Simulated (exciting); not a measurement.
GaS, space group R-3m, Ga K edge of atom 1, with 3 S at 2.34 Å and 1 Ga at 2.44 Å (distorted tetrahedral, site symmetry 3m); the tensor is averaged over the atoms equivalent by symmetry. Method: exciting, all-electron LAPW+lo, LDA, exchange and screened direct term (singlet BSE), 3×3×3 shifted k points, 31 conduction bands, |G+q| up to 3 bohr⁻¹, full RPA screening with nempty = 60, Lorentzian half width 0.91 eV.

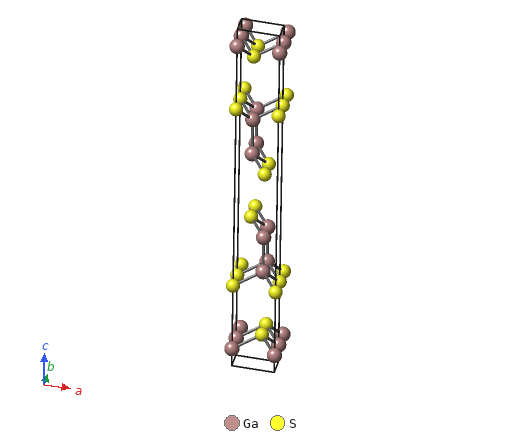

The structure (gallium pink, sulfur yellow). Bonds to atoms that aren't drawn are left out. 1×2×1 conventional cells are drawn. Some periodic images of atoms are drawn too.

```xyz
4
Lattice="1.8018 1.0403 7.9893 -1.8018 1.0403 7.9893 0.0000 -2.0806 7.9893" Properties=species:S:1:pos:R:3 pbc="T T T"
Ga    0.0000    0.0000    1.2181
Ga    0.0000    0.0000   22.7498
S     0.0000    0.0000   18.2623
S     0.0000    0.0000    5.7056
```

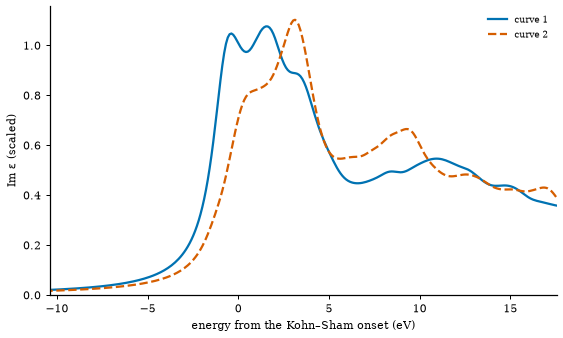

Energy from the Kohn–Sham onset, core level to the lowest empty state found on the meshes used; scaled to the maximum of the polarisation mean.

Q: The curves are the diagonal elements of Im ε for ε ∥ c and ⊥ c. Which is which?

Curve 1: ε ⊥ c, maxima -0.4 eV (1.05), 1.5 eV (1.08) and 10.9 eV (0.55). Curve 2: ε ∥ c, maxima 3.1 eV (1.10), 9.2 eV (0.66) and 16.9 eV (0.43). A K edge probes the empty p states along ε, which follow the bonds' lengths and directions.

Measured cost of this study's runs, whether or not they are used above (exciting, LDA, LAPW, GaS, 4 atoms, k-mesh 3×3×3), all on 4 MPI ranks of Intel Xeon at 2.70GHz, shared host:

| run | empty bands | runs | wall time |
| --- | --- | --- | --- |
| SCF | – | 2 | 33 to 34 s each |
| core-level BSE | 31 | 1 | 15 min |

Each time is that of one step. Some steps read the files of earlier runs, which need not all be listed here.

[Banner, clock and machine lines of the logs are left out without a mark of their own.]

[Logs are printed without paths, hosts, clocks, repeated set-up lines and the standing remarks that a program may print on its own settings, such as how far it seeks lower states.]

[Hosts, paths, dates, database ids (printed as entryN), source tags and the programs' standing remarks are cut or masked in the printed files.]
